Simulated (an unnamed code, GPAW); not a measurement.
## ZrS2 (model structure): what the settings do to the optical spectrum

How far do the settings move the optical read-outs of ZrS2 (model structure)? The cell was made here by substitution or stacking, whether or not such a phase is known. The cell is first relaxed with the unnamed code.

Method: DFT, LDA, plane-wave PAW (GPAW data sets), scalar-relativistic, RPA, optical limit, in GPAW 26.7.0.

## Step 1: The structure

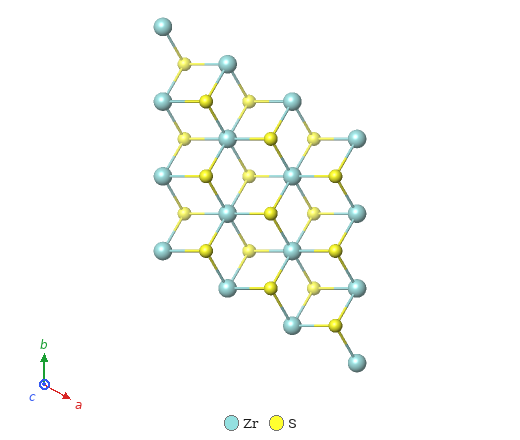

Start, viewed from above; zirconium light teal, sulfur yellow. 3×3×1 cells are drawn. Some periodic images of atoms are drawn too.

The cell holds 3 atoms: 1 Zr and 2 S. Its edges and angles: a = 3.536 Å, b = 3.536 Å, c = 29.703 Å, α = 90.0°, β = 90.0°, γ = 120.0°. All Ti replaced by Zr in a single layer of TiS2. Vacuum lies along c. The height across the vacuum is the one that the program set for its solve, not the one typed.

## Step 2: Relaxation

The structure was built or cut out here, so it is relaxed before any spectrum is computed.

This step: DFT, LDA, plane-wave PAW, default files, scalar-relativistic, relaxation (unnamed code).

input.yaml reads:

```yaml
crystal:
  lattice:
    - [3.5364918917, 2.9e-09, 0.0]
    - [-1.7682459484, 3.0626918171, 0.0]
    - [0.0, 0.0, 18.8475]
  atoms:
    - { symbol: Zr, position: [0.0, 0.0, 0.5] }
    - { symbol: S, position: [0.3333333333, 0.6666666667, 0.42170327] }
    - { symbol: S, position: [0.6666666667, 0.3333333333, 0.57829673] }
  periodic: [true, true, false]
kpoints:
  mp_grid: { grid: [7, 7, 1] }
scf:
  occupations: { method: fermi_dirac, width: 0.05 }
hamiltonian:
  xc: lda
output:
  forces: true
  stress: true
relax:
  f_tol: 0.02
  max_steps: 50
  cell: {}
```

Command:

```
$ dft run input.yaml --threads 1 --pin off --max-ram 4096MiB --backend cpu --events-out ev --progress --plain --runs-dir out
```

Numbers of over 12 decimals in the logs are rounded to 6 here.

Log:

```text
[...]
F+E_penalty+E_count = -5821.12278108 eV   max|allowed force component| = 7.887e-4 eV/Å   (the final SCF, on the basis selected at the relaxed cell)
  cell:  # Å, volume = 334.8464 Å³
    - [3.607936, 2.9812784801368472e-9, 0]
    - [-1.803968, 3.124564, 0]
    - [0, 0, 29.702790]
  atoms:
    - { symbol: Zr, position: [0, 0, 0.317268] }
    - { symbol: S, position: [0.333333, 0.666667, 0.268808] }
    - { symbol: S, position: [0.666667, 0.333333, 0.365728] }
[key lines of the parts left out:]
SCF converged after 5 iterations
Free energy (F): -5821.122781 eV
Fermi energy:    -6.022087 eV
P = ½ c Tr σ = 0.0002 N/m
```

Run time: 24 s. Hardware: 1 thread of AMD EPYC 7R43, shared host; peak memory 0.47 GiB.

With the open boundary the program solves in a cell lengthened to 29.7 Å along the normal; volumes below are of that cell.

Step by step:

| step | energy less that of the first step (eV) | largest force component (eV/Å) | volume (Å³) |
| --- | --- | --- | --- |
| 1 | 0.0000 | 0.0300 | 321.72 |
| 2 | -0.0256 | 0.1407 | 336.38 |
| 3 | -0.0243 | 0.1900 | 336.17 |
| 4 | -0.0276 | 0.0062 | 335.40 |
| 5 | -0.0277 | 0.0006 | 334.85 |
| 6* | -0.0281 | 0.0008 | 334.85 |

Relaxation steps marked * repeat the geometry before them on a plane-wave basis chosen anew for their cell, so energy and pressure can jump there. Relaxation step 3 was tried and not accepted.

Forces are held to the 12 operations that the run works with; a distortion that breaks them can't arise in this run.

| cell as run | before | after | change |
| --- | --- | --- | --- |
| a (Å) | 3.536 | 3.608 | +2.0 % |
| b (Å) | 3.536 | 3.608 | +2.0 % |

The atoms that moved most (Å, along periodic axes as changes of fractional coordinates times the final cell, across vacuum about the mean position):

| atom | dx | dy | dz | length |
| --- | --- | --- | --- | --- |
| S3 | 0.000 | 0.000 | -0.036 | 0.036 |
| S2 | 0.000 | 0.000 | 0.036 | 0.036 |

The relaxed structure:

```xyz
3
Lattice="3.6079 0.0000 0.0000 -1.8040 3.1246 0.0000 0.0000 0.0000 29.7028" Properties=species:S:1:pos:R:3
Zr    0.0000    0.0000    9.4238
S     0.0000    2.0830    7.9844
S     1.8040    1.0415   10.8631
```

The relaxation ends with a largest force component of 7.9e-4 eV/Å.

## Step 3: Ground state

First the ground state: is it a metal or has it a gap?

This step: DFT, LDA, plane-wave PAW (GPAW data sets), scalar-relativistic, ground state (GPAW 26.7.0).

The cell differs from the one that the last finished run ended in (c 29.703 → 18.848 Å).

gs.py reads:

```python
from ase import Atoms
from ase.dft.bandgap import bandgap
from gpaw import GPAW, PW, FermiDirac

atoms = Atoms(['Zr', 'S', 'S'],
              cell=[[3.607936211612, 0.000000003001, 0.000000000000],
                    [-1.803968108405, 3.124564412989, 0.000000000000],
                    [0.000000000000, 0.000000000000, 18.847500000000]],
              scaled_positions=[[1.000000000000, 1.000000000000, 0.500000000000],
                                [0.333333333333, 0.666666666667, 0.423629261300],
                                [0.666666666667, 0.333333333333, 0.576370738700]],
              pbc=[True, True, False])
atoms.calc = GPAW(mode=PW(500), xc='LDA', kpts={'size': (7, 7, 1), 'gamma': True},
                  occupations=FermiDirac(0.05), maxiter=150, txt='gs.txt')
print('energy (eV)', atoms.get_potential_energy())
print('Fermi level (eV)', atoms.calc.get_fermi_level())
print('valence electrons', atoms.calc.get_number_of_electrons())
print('gap (eV)', bandgap(atoms.calc, output=None)[0])
print('direct gap (eV)', bandgap(atoms.calc, direct=True, output=None)[0])
atoms.calc.write('gs.gpw')
```

Command:

```
$ OMP_NUM_THREADS=1 python gs.py
```

Log:

```text
__  _  _
 | _ |_)|_||  |
 |__||  | ||/\| - 26.7.0

Versions:
  Python: 3.12.14
  ASE:    3.29.0
  Numpy:  2.5.5
  Scipy:  1.18.1
  Libxc:  7.0.0

Input parameters:
  mode=PW(ecut=500.0),
  kpts=MonkhorstPack(size=(7, 7, 1), gamma=True),
  maxiter=150,
  occupations=Occupations(name='fermi-dirac', width=0.05, fixmagmom=False),
  xc=XC(name='LDA')

Diagonalizing LCAO Hamiltonian
Converting LCAO to pw mode

[...]
|         17 |         2.638 |     0.000 |
|         18 |         3.124 |     0.000 |

Gap: 1.010 eV
Transition (v -> c):
  (s=0, k=0, n=11, [0.00, 0.00, 0.00]) -> (s=0, k=5, n=12, [0.43, 0.00, 0.00])
Direct/indirect transitions are different
Direct gap: 1.560 eV
Transition at: (s=0, k=0, n=11, [0.00, 0.00, 0.00])
vacuum-level: 3.613  # V

--- standard output ---
energy (eV) -22.172824
Fermi level (eV) -2.413593
valence electrons 24.0
gap (eV) 1.009503
direct gap (eV) 1.560058
[key lines of the parts left out:]
Converged in 10 steps
Free energy:     -22.172827
dipole moment: (-19.780290, 11.420157, 0.000006)  # |e|*Ang
```

This step gave:

```
energy                 : -22.17 eV
Fermi energy           : -2.414 eV
gap on the k-mesh      : 1.010 eV
direct gap on the mesh : 1.560 eV
electrons              : 24
```

There is a gap, 1.01 eV on this mesh (points off the mesh can give less), so no carriers' term is needed.

## Step 4: Bands for the response

At the fixed density, many empty bands are solved on the mesh of the response, since the spectrum sums over them.

This step: DFT, LDA, plane-wave PAW (GPAW data sets), scalar-relativistic, bands at fixed density (GPAW 26.7.0).

nscf.py reads:

```python
from ase.dft.bandgap import bandgap
from gpaw import GPAW, FermiDirac

calc = GPAW('gs.gpw').fixed_density(kpts={'size': (18, 18, 1), 'gamma': True}, nbands=55, convergence={'bands': 49},
                                    occupations=FermiDirac(0.001), txt='nscf.txt')
print('gap (eV)', bandgap(calc, output=None)[0])
print('direct gap (eV)', bandgap(calc, direct=True, output=None)[0])
print('top band over the Fermi level (eV)', min(calc.get_eigenvalues(kpt=k)[48] for k in range(len(calc.get_ibz_k_points()))) - calc.get_fermi_level())
calc.write('full.gpw', mode='all')
```

Command:

```
$ OMP_NUM_THREADS=1 python nscf.py
```

Log:

```text
Diagonalizing LCAO Hamiltonian
Converting LCAO to pw mode
convergence criteria:
- Maximum integral of absolute [eigenst]ate change: 4e-08 eV^2 / valence electron
maximum number of iterations: 150

SCF iterations
|iter     |      energy | eigst |  dens |
|iter:   1||             | +3.53 |       |
|iter:   2||             | +2.17 |       |
|iter:   3||             | +1.33 |       |
[...]
|iter:  15||             | -6.92 |       |
|iter:  16||             | -7.28 |       |
|iter:  17||             | -7.66c|       |
SCF steps: 17
  __  _  _
 | _ |_)|_||  |
 |__||  | ||/\| - 26.7.0

Versions:
  Python: 3.12.14
  ASE:    3.29.0
  Numpy:  2.5.5
  Scipy:  1.18.1
  Libxc:  7.0.0

Input parameters:
  mode=PW(ecut=500.0),
  convergence={'bands': 49},
  gpts=array([20, 20, 98]),
  kpts=MonkhorstPack(size=(18, 18, 1), gamma=True),
  maxiter=150,
  nbands=55,
  occupations=Occupations(name='fermi-dirac', width=0.001, fixmagmom=False),
  parallel={},
  xc=XC(name='LDA')

--- standard output ---
gap (eV) 0.970823
direct gap (eV) 1.560058
top band over the Fermi level (eV) 18.107393
```

Numbers from this step:

```
gap on the k-mesh : 0.9708 eV
```

## Step 5: Dielectric function, RPA

Transitions between filled and empty bands, summed over the zone, give the optical response, so mesh, band count and broadening shape it.

The induced potential is part of this response.

This step: DFT, LDA, plane-wave PAW (GPAW data sets), scalar-relativistic, RPA, optical limit (GPAW 26.7.0).

df.py reads:

```python
from gpaw.response.df import DielectricFunction

df = DielectricFunction('full.gpw', frequencies={'type': 'nonlinear', 'domega0': 0.03, 'omega2': 8},
                        ecut=50,
                        eta=0.15,
                        nbands=49,
                        truncation='2D',
                        txt='df.txt')
for direction in ['x', 'z']:
    df.get_polarizability(xc='RPA', direction=direction, filename=f'df_{direction}.csv')
```

Command:

```
$ OMP_NUM_THREADS=1 python df.py
```

Log:

```text
Using integrator: PointIntegrator
NonLinearFrequencyDescriptor(from 0.000 to 70.275 eV, 506 points)
Nonperiodic BCs:  [False False  True]
Using integrator: PointIntegrator
NonLinearFrequencyDescriptor(from 0.000 to 70.275 eV, 506 points)
Nonperiodic BCs:  [False False  True]

Calculating chi0 body with:
    Ground state adapter containing:
    Number of spins: 1
    Number of kpoints: 324
    Number of irreducible kpoints: 37
    Number of completely occupied states: 12
    Number of partially occupied states: 12

    Linear response parametrization:
    q_c: [0.0, 0.0, 0.0]
[...]
Calculating chi0 optical extensions with:
    Ground state adapter containing:
    Number of spins: 1
    Number of kpoints: 324
    Number of irreducible kpoints: 37
    Number of completely occupied states: 12
    Number of partially occupied states: 12

    Linear response parametrization:
    Number of frequency points: 506
    Planewave cutoff: 50.0
    Number of bands: 49
    Number of planewaves: 165
    Broadening (eta): 0.15
Integrating chi0 head and wings.

Symmetries of q_c:
    Direct symmetries (Uq -> q): 12
    Indirect symmetries (TUq -> q): 0
In total 12 allowed symmetries.

37 groups of equivalent kpoints. 88.580247% reduction.

Integral kind: spectral function wings
```

Read-outs, printed or worked out from the files:

```
static polarisability along x : 4.755 Å
strongest absorbance peak     : 5.763 eV
peak absorbance               : 15.11 %
```

The absorbance of the free sheet, E ∥ x has structure finer than the step of the table below, so its rows give means over 1 eV, whole bins alone (the curve runs from 0 to 15.0 eV). Peaks (eV: height): 2.4: 10.8, 5.8: 15.1, 9.5: 9.59, 13.2: 6.14.

Values under the direct gap are tails of Lorentzian lines. Absorbance of the free sheet, E ∥ x against photon energy; means over each step:

| photon energy (eV) | absorbance of the free sheet, E ∥ x (%) |
| --- | --- |
| 1 | 0.327 |
| 2 | 6.75 |
| 3 | 5.26 |
| 4 | 5.29 |
| 5 | 10.1 |
| 6 | 14.2 |
| 7 | 9.80 |
| 8 | 7.44 |
| 9 | 7.88 |
| 10 | 7.88 |
| 11 | 5.65 |
| 12 | 4.45 |
| 13 | 5.45 |
| 14 | 5.56 |

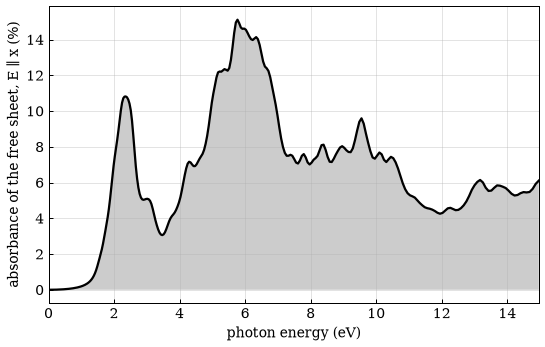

Absorbance of the free sheet, E ∥ x against photon energy.

## Step 6: Local-field cutoff, 15 eV

The size of the dielectric matrix is changed.

df.py reads:

```python
from gpaw.response.df import DielectricFunction

df = DielectricFunction('full.gpw', frequencies={'type': 'nonlinear', 'domega0': 0.03, 'omega2': 8},
                        ecut=15,
                        eta=0.15,
                        nbands=49,
                        truncation='2D',
                        txt='df.txt')
for direction in ['z']:
    df.get_polarizability(xc='RPA', direction=direction, filename=f'df_{direction}.csv')
```

Command:

```
$ OMP_NUM_THREADS=1 python df.py
```

Log:

```text
Using integrator: PointIntegrator
NonLinearFrequencyDescriptor(from 0.000 to 70.275 eV, 506 points)
Nonperiodic BCs:  [False False  True]
Using integrator: PointIntegrator
NonLinearFrequencyDescriptor(from 0.000 to 70.275 eV, 506 points)
Nonperiodic BCs:  [False False  True]

Calculating chi0 body with:
    Ground state adapter containing:
    Number of spins: 1
    Number of kpoints: 324
    Number of irreducible kpoints: 37
    Number of completely occupied states: 12
    Number of partially occupied states: 12

    Linear response parametrization:
    q_c: [0.0, 0.0, 0.0]
[...]
Calculating chi0 optical extensions with:
    Ground state adapter containing:
    Number of spins: 1
    Number of kpoints: 324
    Number of irreducible kpoints: 37
    Number of completely occupied states: 12
    Number of partially occupied states: 12

    Linear response parametrization:
    Number of frequency points: 506
    Planewave cutoff: 15.0
    Number of bands: 49
    Number of planewaves: 11
    Broadening (eta): 0.15
Integrating chi0 head and wings.

Symmetries of q_c:
    Direct symmetries (Uq -> q): 12
    Indirect symmetries (TUq -> q): 0
In total 12 allowed symmetries.

37 groups of equivalent kpoints. 88.580247% reduction.

Integral kind: spectral function wings
```

The local-field cutoff is low, so local fields may not be converged.

The Im polarisability per area has structure finer than the step of the table below, so its rows give means over 1 eV, whole bins alone (the curve runs from 0 to 15.0 eV). Peaks (eV: height): base run 12.3: 0.303, 13.8: 0.252; local-field cutoff, 15 eV 11.9: 0.202, 13.7: 0.206.

The runs together. The Im polarisability per area by photon energy; means over each step:

| photon energy (eV) | base run (Å) | local-field cutoff, 15 eV (Å) |
| --- | --- | --- |
| 1 | 5.8e-4 | 6.8e-4 |
| 2 | 0.00327 | 0.00490 |
| 3 | 0.00922 | 0.0125 |
| 4 | 0.0159 | 0.0189 |
| 5 | 0.0141 | 0.0148 |
| 6 | 0.0195 | 0.0189 |
| 7 | 0.0493 | 0.0463 |
| 8 | 0.0536 | 0.0507 |
| 9 | 0.0674 | 0.0597 |
| 10 | 0.0753 | 0.0688 |
| 11 | 0.128 | 0.121 |
| 12 | 0.245 | 0.184 |
| 13 | 0.226 | 0.158 |
| 14 | 0.215 | 0.173 |

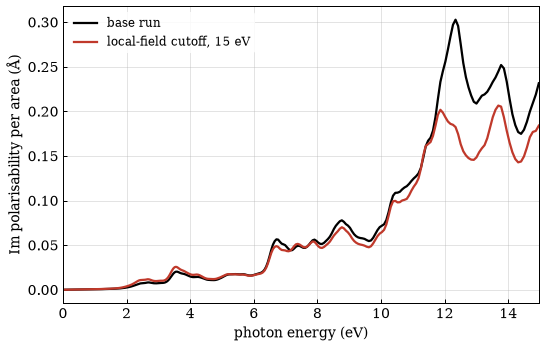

Im polarisability per area against photon energy.

## Step 7: Tetrahedron sum

Tetrahedron integration interpolates energies linearly between mesh points.

df.py reads:

```python
from gpaw.response.df import DielectricFunction

df = DielectricFunction('full.gpw', frequencies={'type': 'nonlinear', 'domega0': 0.03, 'omega2': 8},
                        ecut=50,
                        eta=0.15,
                        nbands=49,
                        truncation='2D',
                        integrationmode='tetrahedron integration',
                        txt='df.txt')
for direction in ['x']:
    df.get_polarizability(xc='RPA', direction=direction, filename=f'df_{direction}.csv')
```

Command:

```
$ OMP_NUM_THREADS=1 python df.py
```

Log:

```text
Using integrator: TetrahedronIntegrator
NonLinearFrequencyDescriptor(from 0.000 to 70.275 eV, 506 points)
Nonperiodic BCs:  [False False  True]
Using integrator: TetrahedronIntegrator
NonLinearFrequencyDescriptor(from 0.000 to 70.275 eV, 506 points)
Nonperiodic BCs:  [False False  True]

Calculating chi0 body with:
    Ground state adapter containing:
    Number of spins: 1
    Number of kpoints: 324
    Number of irreducible kpoints: 37
    Number of completely occupied states: 12
    Number of partially occupied states: 12

    Linear response parametrization:
[...]
37 groups of equivalent kpoints. 88.580247% reduction.

Calculating chi0 optical extensions with:
    Ground state adapter containing:
    Number of spins: 1
    Number of kpoints: 324
    Number of irreducible kpoints: 37
    Number of completely occupied states: 12
    Number of partially occupied states: 12

    Linear response parametrization:
    Number of frequency points: 506
    Planewave cutoff: 50.0
    Number of bands: 49
    Number of planewaves: 165
    Broadening (eta): 0.15
Integrating chi0 head and wings.

Symmetries of q_c:
    Direct symmetries (Uq -> q): 12
    Indirect symmetries (TUq -> q): 0
In total 12 allowed symmetries.

37 groups of equivalent kpoints. 88.580247% reduction.
```

Numbers from this step:

```
static polarisability along x : 4.328 Å
strongest absorbance peak     : 5.904 eV
peak absorbance               : 15.75 %
```

The tetrahedron sum gives smoother curves; where it departs from the point sum, at least one of the two isn't converged on this mesh.

The absorbance of the free sheet has structure finer than the step of the table below, so its rows give means over 0.5 eV, whole bins alone (the curve runs from 0 to 15.0 eV). Peaks (eV: height): base run 2.36: 10.8, 5.77: 15.1, 9.55: 9.59, 13.17: 6.14; tetrahedron sum 2.39: 9.35, 5.92: 15.7, 9.55: 8.53.

The runs together. Table of absorbance of the free sheet by photon energy; means over each step:

| photon energy (eV) | base run (%) | tetrahedron sum (%) |
| --- | --- | --- |
| 0.5 | 0.0368 | 0.0290 |
| 1.0 | 0.216 | 0.163 |
| 1.5 | 1.58 | 1.16 |
| 2.0 | 7.01 | 5.04 |
| 2.5 | 9.22 | 8.37 |
| 3.0 | 4.94 | 5.48 |
| 3.5 | 3.46 | 4.07 |
| 4.0 | 5.28 | 5.72 |
| 4.5 | 7.21 | 6.81 |
| 5.0 | 10.4 | 10.1 |
| 5.5 | 13.0 | 13.7 |
| 6.0 | 14.5 | 15.2 |
| 6.5 | 13.2 | 13.4 |
| 7.0 | 9.60 | 9.80 |
| 7.5 | 7.36 | 7.70 |
| 8.0 | 7.32 | 6.83 |
| 8.5 | 7.60 | 6.64 |
| 9.0 | 7.82 | 6.84 |
| 9.5 | 8.84 | 8.09 |
| 10.0 | 7.56 | 7.54 |
| 10.5 | 7.11 | 7.22 |
| 11.0 | 5.46 | 5.76 |
| 11.5 | 4.66 | 4.74 |
| 12.0 | 4.39 | 4.38 |
| 12.5 | 4.58 | 4.63 |
| 13.0 | 5.72 | 5.60 |
| 13.5 | 5.70 | 5.84 |
| 14.0 | 5.58 | 5.80 |
| 14.5 | 5.43 | 5.52 |

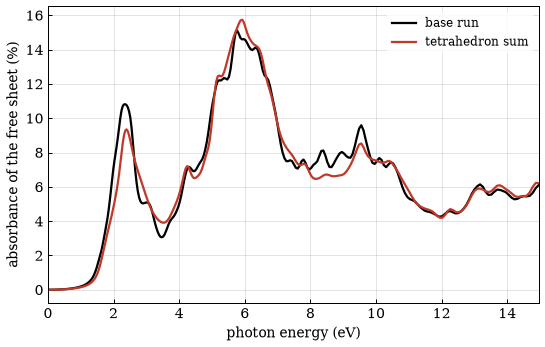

Absorbance of the free sheet against photon energy.

The static polarisability goes from 4.75 to 4.33 Å and the strongest peak goes from 5.76 to 5.90 eV.

[end of part 1 of 2]

[Machine, clock and banner lines and Python warnings are left out of the logs.]

[Logs are printed without paths, hosts, clocks, repeated set-up lines and the standing remarks that a program may print on its own settings, such as how far it seeks lower states.]

[Hosts, paths, dates, database ids (printed as entryN), source tags and the programs' standing remarks are cut or masked in the printed files.]
